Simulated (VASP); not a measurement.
# Band structure of Rb₂Te under strain

Rb₂Te in the cubic space group Fm3̄m; a = 8.562 Å. Calculated in VASP with the LDA functional (6 × 6 × 6 k-points). Changes of the cell edges count from the unstrained cell. Each panel has its zero at its own valence-band top.

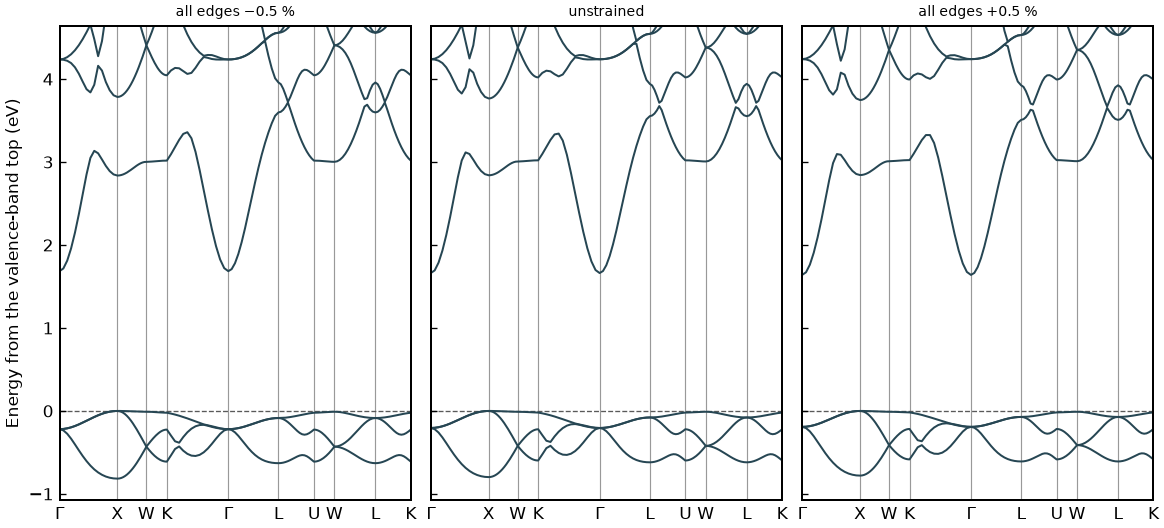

```
            cell  gap on the path (eV)  smallest vertical gap (eV)  valence top  conduction bottom
all edges −0.5 %                  1.68                        1.90            X                  Γ
      unstrained                  1.66                        1.87            X                  Γ
all edges +0.5 %                  1.64                        1.83            X                  Γ
```

The gap on this path is largest at all edges −0.5 %, 1.68 eV, and smallest at all edges +0.5 %, 1.64 eV. LDA as a rule gives too small a gap, so the measured one is probably larger. The run leaves out spin–orbit coupling, which for Te splits and shifts bands noticeably. The run says nothing on whether this crystal structure is the stable one.

Measured cost of the runs behind these results (VASP, SCF and bands, LDA, Rb2Te, 3 atoms, k-mesh 6×6×6, cutoff 400 eV): 3 runs, 28 to 29 s each, on 4 MPI ranks of Intel Xeon 6975P-C (Granite Rapids), shared host.
